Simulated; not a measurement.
# Bond lengths in In₀.₄₄₄Ga₀.₅₅₆N

A wurtzite-type alloy, In₀.₄₄₄Ga₀.₅₅₆N, in a cell of 36 atoms. A PBE calculation by the program (a plane-wave cutoff of 420 eV and 2 × 2 × 4 k-points). The mixed sites were filled at random, and cell and atoms were relaxed.

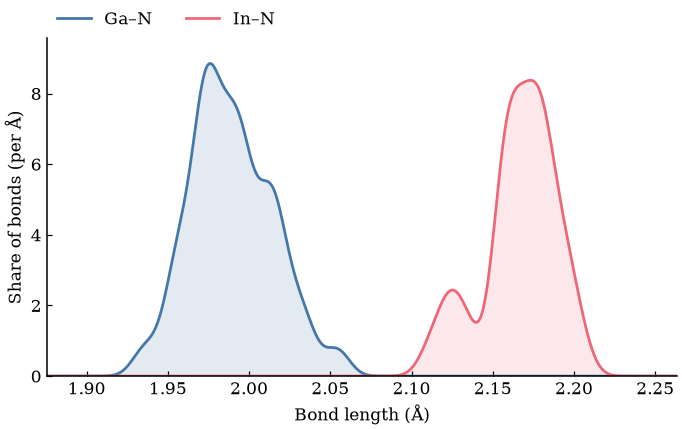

Ga–N bonds average 1.989 Å and In–N bonds 2.166 Å. That is a difference of 0.18 Å between atoms that share one kind of site, so the atoms round them have to move. The mean over all bonds is 2.068 Å. The curves are smoothed by 0.008 Å.

Measured cost: 2 min on 8 threads of Arm Neoverse V2, shared host (cell relaxation, PBE, In4Ga5N9, 36 atoms, k-mesh 2×2×4, cutoff 420 eV).
